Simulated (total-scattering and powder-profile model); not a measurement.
# A simulated diffractometer scan of Ga₂CdSe₄

Ga₂CdSe₄ in the tetragonal space group I4̄, with a = 5.743 Å and c = 10.730 Å. The scan is simulated, not measured: kinematic lines for Cu Kα₁ radiation, an instrument's peak width, crystallites of 200 nm, a background and counting noise; each point is the mean of four steps.

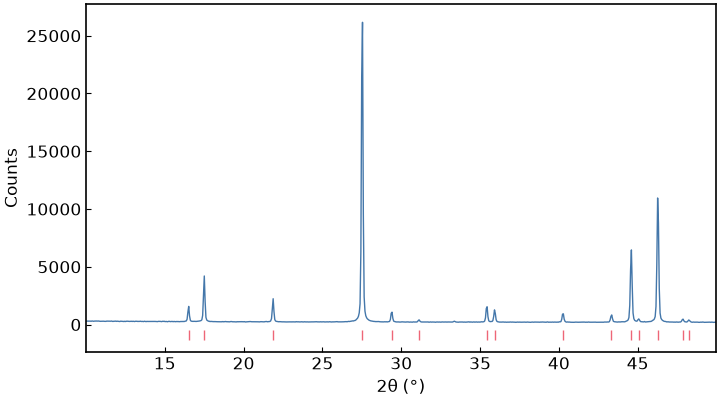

The ticks mark the lines that reach 0.4 % of the strongest; all ten that reach 3 % of the strongest form maxima of their own. The highest peak, at 27.53°, is (112) with d = 3.238 Å.
